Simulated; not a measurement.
# ZnS (F-43m): F_S, q = +1, part 2 of 2

One charge state (+1) of a substitutional impurity in ZnS (F-43m), run in a cell of 54 host atoms with 1 S taken out and 1 F put in.

Plane-wave PAW DFT, r2SCAN; relaxation and single points of a defect supercell at fixed charge in a uniform background.

So far: Set-up; Relaxing the atoms, r2SCAN.

### 2. Relaxing the atoms, r2SCAN (continued)

Level of this step: plane-wave PAW DFT, r2SCAN; relaxation of all atoms of a defect supercell at fixed charge in a uniform background; PAW set soft_1.

The steps of the relaxation:

```tsv
step	energy less that of the first step (eV)	largest force component (eV/Å)
1	0.0000	0.8288
2	-0.5564	0.4052
3	-0.7371	0.1133
4	-0.7522	0.0957
5	-0.7691	0.0901
6	-0.7914	0.1462
7	-0.7893	0.4041
8	-0.8217	0.1129
9	-0.8548	0.0767
10	-0.8786	0.0676
11	-0.8747	0.1212
12	-0.8828	0.0206
13	-0.8823	0.0283
14	-0.8835	0.0082
15	-0.8836	0.0085
```

Relaxation steps 7, 11, 13 were tried and not accepted.

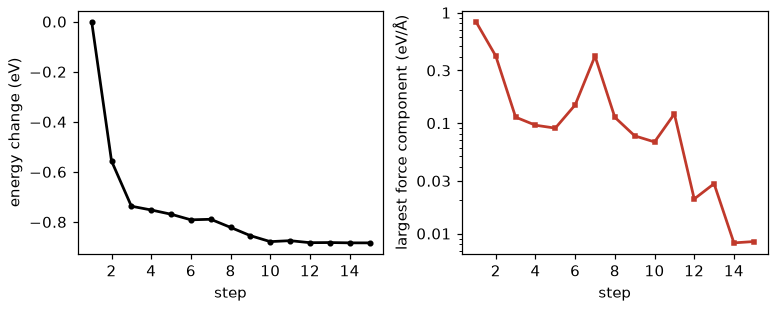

Energy and largest force along the relaxation.

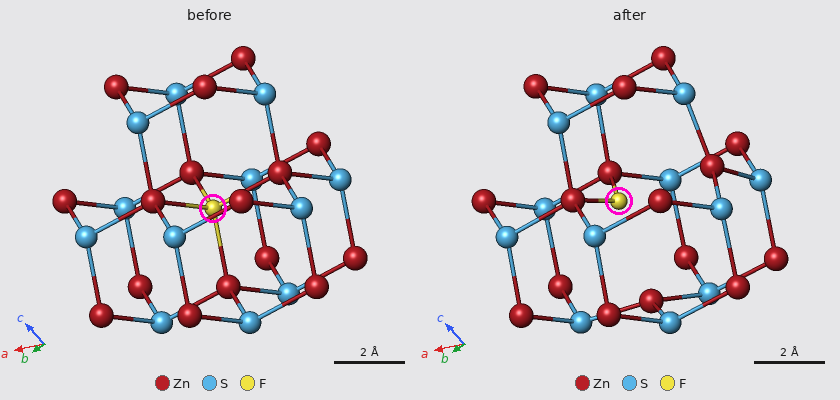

Before and after: the atoms that start within 5 Å of the centre. F10, which moves most, is ringed if it is among them.

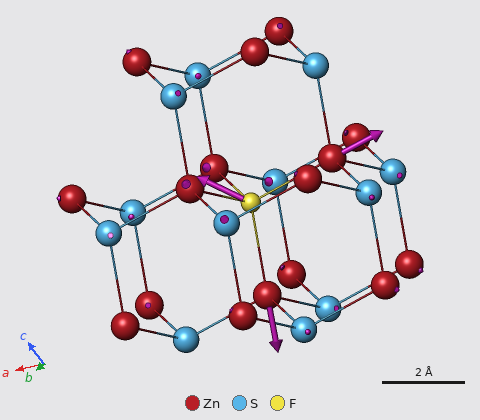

Displacements in the relaxation from the typed sites near the centre, exaggerated, the mean shift taken out; the longest in the cell stands for 0.47 Å.

The atoms that moved most (Å, from the sites as typed, ahead of the random displacement, the mean shift of all atoms taken out):

```tsv
atom	dx	dy	dz	length
F10	0.003	0.473	0.007	0.473
Zn17	0.244	-0.251	-0.249	0.430
Zn33	-0.248	-0.249	0.242	0.427
Zn29	0.057	0.034	0.058	0.089
Zn35	-0.055	0.037	-0.054	0.086
S4	0.056	0.027	0.055	0.083
S16	-0.049	0.025	-0.049	0.073
Zn53	0.004	-0.041	-0.031	0.051
```

The largest force component ends at 0.0085 eV/Å, within the tolerance of 0.02 eV/Å. The energy fell by 0.88 eV, counted from the randomly displaced start.

Neighbours of F10 at the end:

```tsv
atom	distance (Å)
Zn35	2.036
Zn29	2.045
Zn33	3.057
Zn17	3.064
S28	3.474
S12	3.476
S22	3.478
S6	3.480
```

### 3. Single point

Defect states can disperse in a cell of this size, so the energy is taken again at a 2×2×2 shifted mesh, on the relaxed structure. This run also reports how far each state near the gap is spread.

The sampling is now a 2×2×2 shifted mesh.

Contents of qp1.point/input.yaml:

```yaml
crystal:
  checkpoint: "../qp1.relax.run"
  host: checkpoint
total_charge: 1
basis:
  ecutwfc: 500
  xc_grid: 2
hamiltonian:
  xc: r2scan
  pseudopotentials: { kind: paw, paw: { folder: soft_1 } }
kpoints:
  mp_grid: { grid: [2, 2, 2], shift: [0.5, 0.5, 0.5] }
scf:
  occupations: { method: fermi_dirac, width: 0.01 }
  max_iter: 100
output:
  forces: true
  eigenvalues: true
  charged_corrections:
    epsilon: 6.09
    static_epsilon: 9.21
    defect_position: [0.25, 0.583333, 0.583333]
  eigenstates: { localisation: true }
  populations: true
  band_densities: [{ bands: [v1, v1] }, { bands: [c1, c1] }]
  write_density: true
  write_potential: true
  volumetric_format: npy
  elf: true
checkpoint:
  read: "../qp1.relax.run"
  write: "../qp1.point.run"
  compress: false
  write_wavefunctions: false
  write_every: 100000
```

Run with:

```sh
dft run input.yaml --threads 4 --pin off --max-ram 15073MiB --backend cpu --events-out ev --progress --plain --runs-dir out
```

Numbers of over 12 decimals in the logs are rounded to 6 here.

Output:

```text
[...]
crystal.checkpoint: the structure is that of <dir>, a `relax` run, at its step 15: its result, under r2scan at a charge of 1 e; 54 atoms read, 0 with a starting moment; crystal.structure_sha256 for this input is
[...]
Crystal: 54 atoms, lattice volume = 1057.178 Å³
Basis set: ecut = 500 eV, 26813 PW (Γ), exchange–correlation on 180×180×180 points (8 copies of the dense FFT grid, shifted against one another)
Bands: 297, of which v1, the nominal top of the filled ones, is band 243 counted from 1 (242 counted from 0)
Symmetry: 1 space group operations
[...]
k-points: 4 of 8 (time reversal used)
[...]
Stability of the state it starts from, as read at its close in the unpolarized treatment: not read negative (Ritz values of 1 − χ₀K, real part plus size of imaginary part, from 0.98 to 1.3, by its mixing steps under no symmetry)
[...]
SCF iter   8: F=-114212.011582 eV  HF=-114212.011582 eV  |F-HF|=2.35e-8  |Δ(HF+E_count)|=   2.01e-7  Δρ=1.61e-6  dr2=2.44e-8  dr2_τ=1.02e-9  ethr=2.06e-11  ⟨swp⟩=17.5  Hψ=12136  notcnv=0
SCF 1 converged in 8 iterations: F = -114212.011582 eV  dr2 = 2.44e-8
[...]
SCF converged after 8 iterations
Free energy (F): -114212.011582 eV
[...]
Internal energy: -114212.011582 eV  (E = F + TS)
E sigma→0 (E₀):  -114212.011582 eV
Fermi energy:    6.814718 eV
[...]
--- Forces (eV/Å), atoms counted from 1 ---
  atom   1  Zn     0.02354290     0.02514032     0.02389660
  atom   2  S     -0.02862372    -0.03293072    -0.02453638
  [... 1 atom left out ...]
  atom   4  S     -0.02923523    -0.02720348    -0.02830288
  [... 1 atom left out ...]
  atom   6  S     -0.00450299    -0.02997598    -0.02388236
  [... 3 atoms left out ...]
  atom  10  F     -0.01920293    -0.05095717    -0.02120987
  [... 1 atom left out ...]
  atom  12  S     -0.02371873    -0.01842637    -0.02903614
  [... 3 atoms left out ...]
  atom  16  S     -0.01247197    -0.02022198    -0.01247686
  atom  17  Zn     0.00899254     0.02107014     0.02261426
  [... 4 atoms left out ...]
  atom  22  S     -0.02010790    -0.03124980    -0.01175803
  [... 6 atoms left out ...]
  atom  29  Zn     0.01441732     0.01664158     0.01775499
  [... 3 atoms left out ...]
  atom  33  Zn     0.02199931     0.02314649     0.01050380
  [... 1 atom left out ...]
  atom  35  Zn     0.00885670     0.00770625     0.01147757
  [... 19 atoms left out ...]
  max |Σ_I F_I| component: 1.43e-3 eV/Å
--- Charged-cell corrections in eV (Makov–Payne, q = +1.000 e, ε = 6.090 of the electrons, 9.210 with the ions) ---
[...]
E_corr1          = +0.335193  (monopole, q²α_M/2εL)
  F Makov-Payne    = n/a  (the rows are of the electrons' constant alone; dft place-levels tells what screens the charge)
[...]
--- Band table (eV) ---
[...]
[... further k-points left out ...]
--- Löwdin populations: 54 sites ---
  site symbol       q [e]
     0     Zn     10.6709
     1      S      7.1241
  [... 1 atom left out ...]
     3      S      7.1180
  [... 1 atom left out ...]
     5      S      7.1227
  [... 3 atoms left out ...]
     9      F      7.7663
  [... 1 atom left out ...]
    11      S      7.1232
  [... 3 atoms left out ...]
    15      S      7.1179
    16     Zn     10.6950
  [... 4 atoms left out ...]
    21      S      7.1227
  [... 6 atoms left out ...]
    28     Zn     10.6237
  [... 3 atoms left out ...]
    32     Zn     10.6946
  [... 1 atom left out ...]
    34     Zn     10.6229
  [... 19 atoms left out ...]
  spilling = 0.010215 (of n_electrons = 486.000000)
--- Band densities, each state counted as filled ---
  window                                       electrons  max residual (eV)  cut levels
  bands: [v1, v1]                               2.000000             2.3e-9           0
  bands: [c1, c1]                               2.000000             1.2e-4           0
```

It took 2.8 min on 4 threads of Intel Xeon Platinum 8375C at 2.90GHz (Ice Lake), shared host; peak memory 7.2 GiB.

The column dr2 measures how far the density is from self-consistency, as an energy; F and HF (Harris–Foulkes) agree once it is small.

Under r2SCAN at a 2×2×2 shifted mesh the largest force component on this structure is 0.05 eV/Å.

From eigenstates.tsv, first k-point; energies on the run's zero. The participation number counts the atoms that a state is spread over, of 54; bands count from 0.

```tsv
spin	band	energy (eV)	occupation	participation	largest share on	share
both	237	4.766	2.00	37.4	S22	0.04
both	238	4.873	2.00	37.8	S24	0.05
both	239	4.946	2.00	39.7	S36	0.04
both	240	4.946	2.00	39.2	S38	0.04
both	241	5.355	2.00	35.7	S24	0.05
both	242	5.356	2.00	36.4	S24	0.05
both	243	8.267	0.00	26.1	F10	0.09
both	244	8.928	0.00	36.2	Zn17	0.08
both	245	9.403	0.00	44.6	Zn3	0.05
both	246	9.451	0.00	44.5	Zn23	0.04
both	247	9.560	0.00	33.9	Zn33	0.07
```

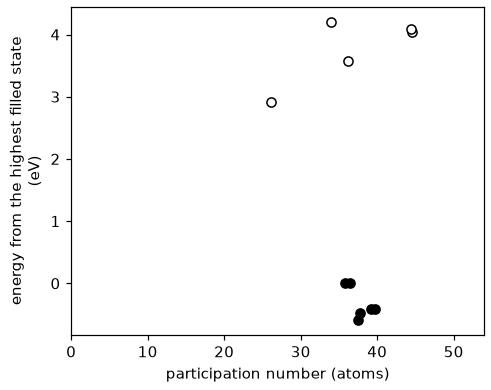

States next to the filling edge at the first k-point: energy against spread. Filled marks are occupied, open marks empty.

Under r2SCAN at the first k-point of a 2×2×2 shifted mesh, the highest filled state is spread over 36 of 54 atoms, and the lowest empty one, 2.91 eV above it, is spread over 26 of 54 atoms.

Valence electrons by atom (Löwdin), nearest atoms first, with the excess over far atoms of the same element, which can also hold differences between inequivalent host sites (the log counts sites from 0):

```tsv
atom	distance from the centre (Å)	electrons	excess
F10	0.48	7.766	-
Zn29	2.29	10.624	-0.050
Zn35	2.30	10.623	-0.051
Zn17	2.76	10.695	0.021
Zn33	2.76	10.695	0.021
S4	3.73	7.118	-0.007
S16	3.74	7.118	-0.007
S6	3.80	7.123	-0.002
```

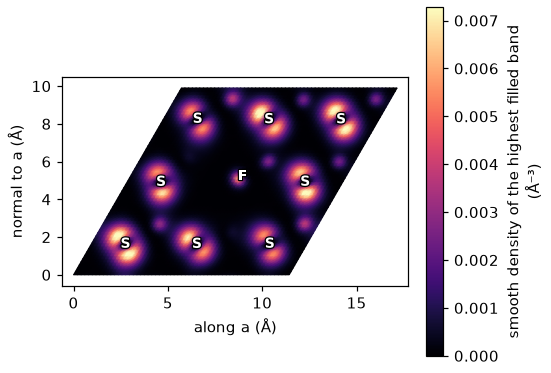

Smooth density of the highest filled band in the ac plane at fractional y = 0.583, through the centre, with atoms of S and F within 0.45 Å of it.

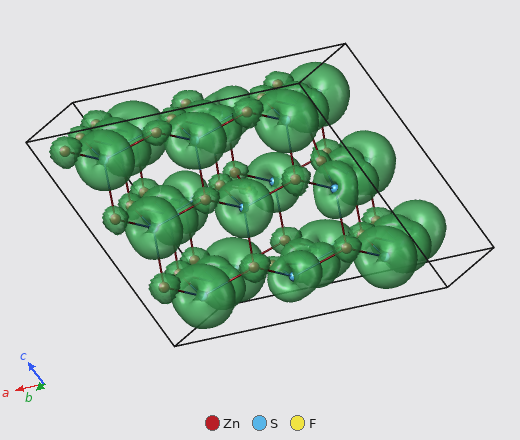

Surface of smooth density of the highest filled band = 0.0039 Å⁻³, which holds about 70 % of the integral of its size.

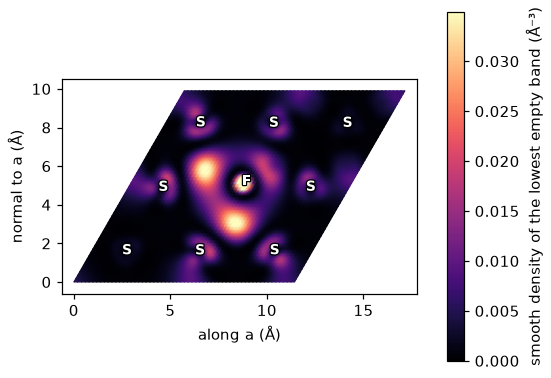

Smooth density of the lowest empty band in the ac plane at fractional y = 0.583, through the centre, with atoms of S and F within 0.45 Å of it.

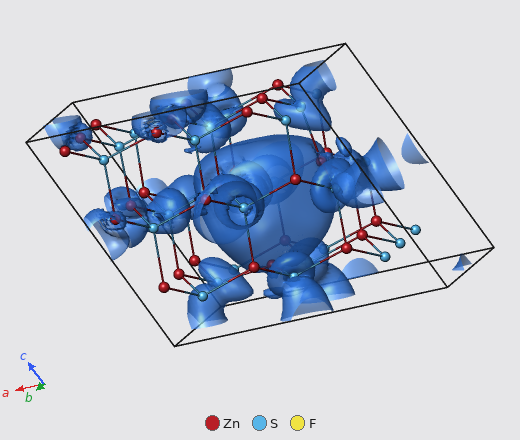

Surface of smooth density of the lowest empty band = 0.0034 Å⁻³, which holds about 70 % of the integral of its size.

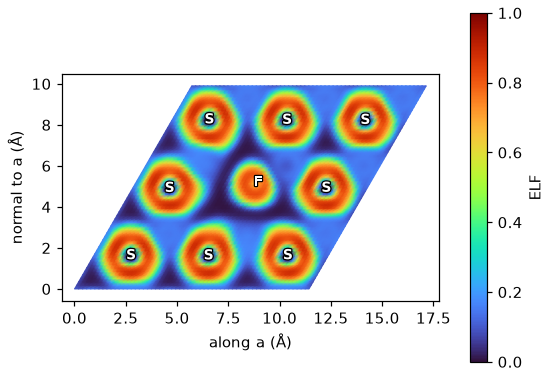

ELF in the ac plane at fractional y = 0.583, through the centre, with atoms of S and F within 0.45 Å of it. It is the smooth field of the valence electrons, not physical close to the nuclei.

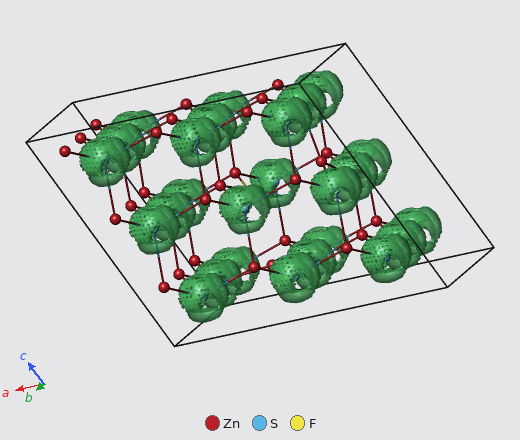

Surface of ELF = 0.82.

From the caveats of place-levels on the r2SCAN run of this state at a 2×2×2 shifted mesh, each cut to its opening words:

- charge +1: its alignment with the host at atomic sites is doubtful: the mean over the far sites moves by -0.0709 eV from their farther parts to their nearer, more than [...]

### 4. Outcome

* charge: +1
* total moment: none, the run has no spin polarisation
* energy gained in the first finished relaxation of this state as set up: 0.88 eV, from the randomly displaced start
* largest displacement from the ideal sites: 0.47 Å
* neighbours of F10: Zn 2.04, Zn 2.04, Zn 3.06, Zn 3.06, S 3.47, S 3.48, S 3.48, S 3.48 Å
* correction by place-levels, image charge and alignment (r2SCAN): 0.05 eV
* move of F10 off its site: 0.47 Å
* highest filled state at the first k-point: spread over 36 of 54 atoms
* lowest empty state at the first k-point: 2.91 eV above it, spread over 26 of 54 atoms

At charge +1 the cell relaxes by 0.88 eV from its start (a figure that depends in part on that start) in its first finished relaxation; after the last one (r2SCAN) atoms stand up to 0.47 Å from the ideal sites; at the first k-point the highest filled state is spread over 36 of 54 atoms and the lowest empty one lies 2.91 eV above it. place-levels (r2SCAN) holds charge +1 at 0 μB, and puts (+1/0) at 2.46 eV (no change of the lowest state) above the valence top, with a gap of 2.70 eV. The energy fell by 0.884 eV from the randomly displaced start; against the sites as typed, F10 ends farthest off, by 0.47 Å, once the mean shift is taken out. Against a neutral run at the same places, place-levels reads the difference in charge as narrow (1.44 Å where it is widest against the cell, wide from 1.62 Å); the carrier so read can be that of either run. Keep in mind: r2SCAN makes the gap too small and tends to spread out bound carriers.

[Logs are printed without paths, hosts, clocks, repeated set-up lines and the standing remarks that a program may print on its own settings, such as how far it seeks lower states.]

[Hosts, paths, dates, database ids (printed as entryN), source tags and the programs' standing remarks are cut or masked in the printed files.]

[A defect's name tells the site on which it was built; relaxed atoms can leave that site.]

[For some hosts the program warned that the k-mesh of the response run may be too coarse for force constants and the static dielectric constant; such warnings are not shown here.]
